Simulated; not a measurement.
# Al₂O₃: how the Seebeck coefficient falls with doping

Al₂O₃ in the orthorhombic space group Pnnm, a = 4.666 Å, b = 9.664 Å and c = 3.003 Å. Bands from the unnamed code (PBEsol, 10 × 6 × 14 k-points) were interpolated to a fine mesh. The curves assume rigid bands and one relaxation time τ for all carriers.

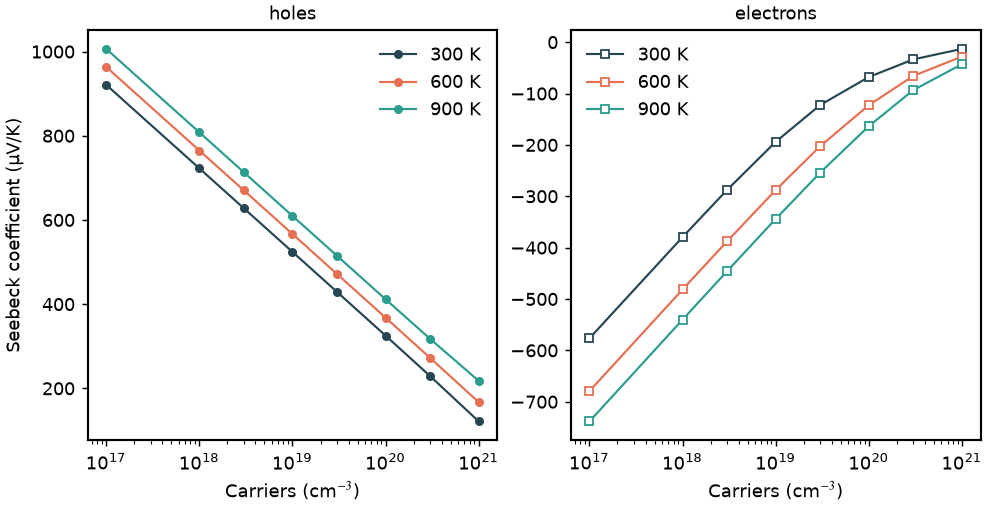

At 300 K and 10²⁰ carriers per cm³, S is 325 µV/K for holes and −68 µV/K for electrons. The density-of-states masses at 300 K, all valleys counted, are 9.7 m_e for holes and 0.41 m_e for electrons; the heavier side has the larger |S|. Between 10¹⁸ and 10¹⁹ cm⁻³ |S| of holes falls by 198 µV/K, close to (k_B/e) ln 10 = 198 µV/K, the step per tenfold doping when carriers are few enough for Boltzmann statistics. Heating from 300 to 900 K raises |S| at every doping shown. Al₂O₃ normally takes another structure (R3̄c).

Unless a measurement is named, the values are calculated.

Measured cost of this study's runs, whether or not they are used above (unnamed code, PBEsol, Al2O3, 10 atoms, k-mesh 4×2×6, cutoff 600 eV), all on 4 threads of Arm Neoverse V1, shared host:

| run | dense mesh | runs | wall time |
| --- | --- | --- | --- |
| SCF | – | 1 | 4.6 s |
| cell relaxation | – | 2 | 12 to 38 s each |
| SCF, dense-mesh levels and bands, from a saved state | 10×6×14 | 1 | 22 s |
| SCF and states at listed k-points, from a saved state | – | 1 | 12 s |

Each time is that of one step. Some steps read the files of earlier runs, which need not all be listed here.
